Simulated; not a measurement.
# MgO: gap against strain, [001]

MgO, hexagonal, space group P6̄m2 (No. 187), a = 2.904 Å and c = 2.651 Å. The plane perpendicular to [001] was stretched or squeezed and the cell left free along [001], as in a thin film on a substrate; bands by the unnamed code with r²SCAN. The gap is that between the band edges, searched over the whole zone.

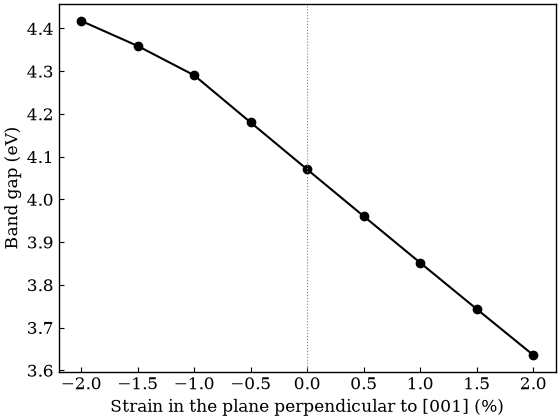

The gap is 4.07 eV without strain. At 0.5 % of compression it widens by 110 meV, at 0.5 % of stretching it narrows by 109 meV. The gap itself is probably too small, as r²SCAN gaps mostly are. This is not the usual form of MgO, which has the space group Fm3̄m.

Unless a measurement is named, the values are calculated.

Wall times in the study that this comes from, which may hold more runs than are used here (unnamed code, r2SCAN, MgO, 2 atoms, cutoff 600 eV), all on 4 threads of Intel Xeon Platinum 8259CL at 2.50GHz (Skylake/Cascade Lake), shared host:

| run | k-mesh | dense mesh | runs | wall time |
| --- | --- | --- | --- | --- |
| SCF | 9×9×6 | – | 1 | 1.3 s |
| cell relaxation | 9×9×8 | – | 2 | 3.2 to 8 s each |
| SCF | 9×9×8 | – | 19 | 1.3 to 1.5 s each |
| SCF, dense-mesh levels and bands, from a saved state | 9×9×8 | 18×18×12 | 9 | 3.4 to 4.3 s each |
| SCF and states at listed k-points, from a saved state | 9×9×8 | – | 9 | 2.2 to 2.9 s each |

Each time is that of one step. Some steps read the files of earlier runs, which need not all be listed here.
